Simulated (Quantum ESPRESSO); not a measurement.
The system is NaF (Villiaumite), space group Fm-3m.

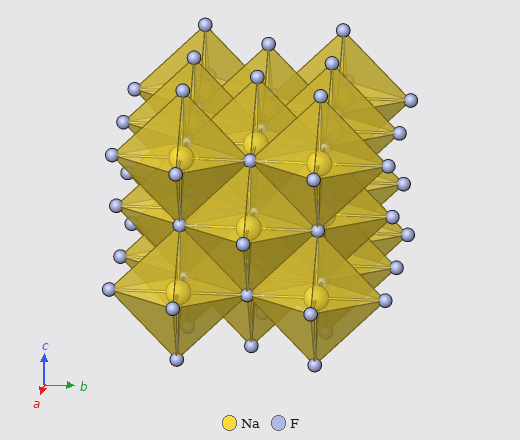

The structure (sodium yellow, fluorine light blue). 2×1×1 conventional cells are drawn. Some periodic images of atoms are drawn too.

Symmetry: Fm-3m, No. 225, cubic system. The conventional cell has a = 4.502 Å, b = 4.502 Å, c = 4.502 Å, α = 90.00°, β = 90.00°, γ = 90.00°. Nearest to Na lie 6 F at 2.25 Å. Nearest to F lie 6 Na at 2.25 Å. Farther neighbours and most contacts between anions are not listed.

```xyz
2
Lattice="-2.2511 0.0000 2.2511 0.0000 2.2511 2.2511 -2.2511 2.2511 0.0000" Properties=species:S:1:pos:R:3 pbc="T T T"
Na    0.0000    0.0000    0.0000
F    -2.2511    2.2511    2.2511
```

Level of theory: DFT LDA, scalar-relativistic, plane waves, PseudoDojo norm-conserving pseudopotentials, in Quantum ESPRESSO 7.5. Settings: cutoff 97 Ry, 8×8×8 k-mesh, fixed occupations, acoustic sum rule “simple”.

Degenerate modes summed, no LO-TO term.

**Question.** Predict the infrared spectrum.

2 atoms give 3 optical modes at Γ; symmetry groups them and decides which can show, and 1 distinct line is stronger than 1 % of the strongest. The crystal has an inversion centre, so only odd (u) modes absorb infrared light. The infrared spectrum is led by the line at 276 cm⁻¹ (T1u).

Infrared lines, with heights relative to the strongest:

| position (cm⁻¹) | lines merged | label | IR intensity, relative |
| --- | --- | --- | --- |
| 276 | 3 | T1u | 100 |

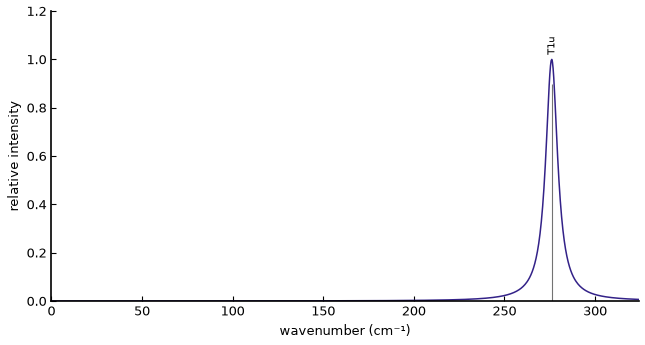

The infrared spectrum, broadened with Lorentzians of width 8 cm⁻¹; bars mark the lines.

Wall times in the study that this comes from, which may hold more runs than are used here (LDA, NaF, 2 atoms, k-mesh 8×8×8, cutoff 97 Ry), on shared hosts:

| program | run | q-mesh | hardware | wall time |
| --- | --- | --- | --- | --- |
| Quantum ESPRESSO's pw.x | SCF | – | 4 MPI ranks of Intel Xeon at 2.50GHz (Skylake/Cascade Lake) | 10 s |
| Quantum ESPRESSO's ph.x | phonons by linear response | 4×4×4 | 4 MPI ranks of Intel Xeon at 2.50GHz (Skylake/Cascade Lake) | 48 min |
| Quantum ESPRESSO's dynmat.x | zone-centre modes, IR and Raman | – | 1 thread of Intel Xeon at 2.50GHz (Skylake/Cascade Lake) | 0.73 s |

Each time is that of one step. Some steps read the files of earlier runs, which need not all be listed here.

[Host names and launcher messages were left out of these logs when they were recorded.]

[Logs are printed without paths, hosts, clocks, repeated set-up lines and the standing remarks that a program may print on its own settings, such as how far it seeks lower states.]

[Hosts, paths, dates, database ids (printed as entryN), source tags and the programs' standing remarks are cut or masked in the printed files.]
